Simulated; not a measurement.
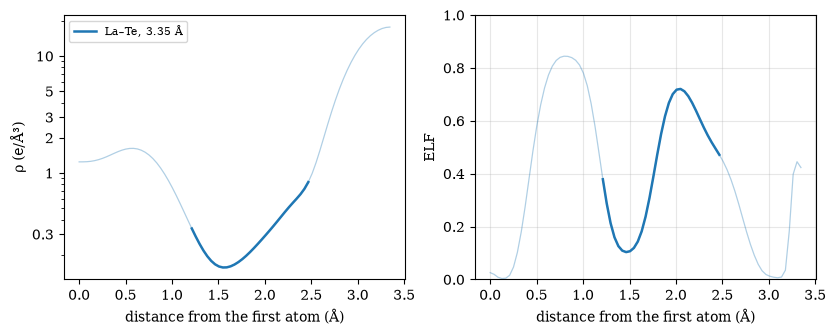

*LaTe. Valence electron density and electron localisation function along straight lines between neighbouring atoms. Thin, pale parts lie inside the atomic spheres.*

Space group Fm-3m.

All numbers below come from an electronic-structure code, Kohn-Sham DFT of a periodic cell, HF, built-in PAW.

Core electrons are frozen (PAW), and the valence fields are smoothed inside the atomic spheres.

```yaml
crystal:
  lattice:
    - [6.69141, 0.00000, 0.00000]
    - [0.00000, 6.69141, 0.00000]
    - [0.00000, 0.00000, 6.69141]
  atoms:
    - { symbol: La, position: [0.00000, 0.00000, 0.00000] }
    - { symbol: La, position: [0.50000, 0.50000, 0.00000] }
    - { symbol: La, position: [0.50000, 0.00000, 0.50000] }
    - { symbol: La, position: [0.00000, 0.50000, 0.50000] }
    - { symbol: Te, position: [0.50000, 0.00000, 0.00000] }
    - { symbol: Te, position: [0.00000, 0.50000, 0.00000] }
    - { symbol: Te, position: [0.00000, 0.00000, 0.50000] }
    - { symbol: Te, position: [0.50000, 0.50000, 0.50000] }
```

What can be read from the curves?

Answer. La–Te (3.35 Å): ρ is about 0.17 e/Å³ halfway; the ELF peaks at about 0.70 in the valence shell of Te, 1.3 Å from its nucleus, and drops to about 0.10 between the two atoms.

Run time: the HF cell relaxation behind this (2 atoms in its input) took 73 s of wall time on 2 threads of Intel Xeon Platinum 8488C (Sapphire Rapids), with a peak memory of 1 GiB. The command was `dft run input.yaml --threads 2 --pin off --max-ram 5632MiB --backend cpu --events-out ev --progress --plain --runs-dir out`. The host was shared, and the program was a development build.
